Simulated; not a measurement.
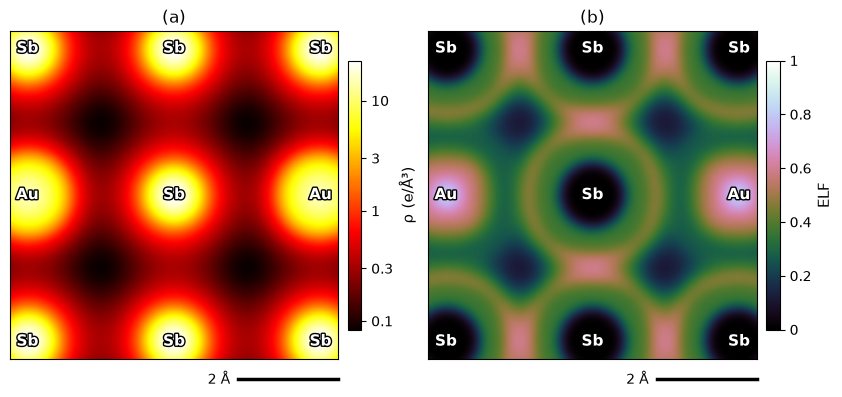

Figure. Sb3Au. (a) valence charge density (pseudo); (b) ELF on the (001) plane of the conventional cell.

Space group Im-3m.

These are results of DFT PBEsol, scalar-relativistic, plane waves, PAW, not measurements.

In a PAW calculation such maps are meaningful between the atoms, not at the nuclei.

What does the map show?

The section cuts through Sb and Au sites.
Sb–Sb (2.93 Å): ρ at the midpoint is about 0.32 e/Å³; the ELF reaches about 0.60 near the midpoint.
Sb–Au (2.93 Å): ρ at the midpoint is about 0.3 e/Å³; the ELF is about 0.40 at the midpoint (no shared electron pair shows on this line).
Between the atoms the lowest density in this plane is 0.08 e/Å³.
The features right at Au lie inside the PAW spheres, where the map follows smoothed inner orbitals and isn't to be read closely.

Does the calculation give a band gap?

It is metallic or semimetallic at this level of theory: no gap opens.

Run time: a run of the PBEsol cell relaxation behind this (4 atoms in its input) took 76 s on one thread of Arm Neoverse V1, with a peak memory of 0.47 GiB. The host was shared, and the program was a development build.
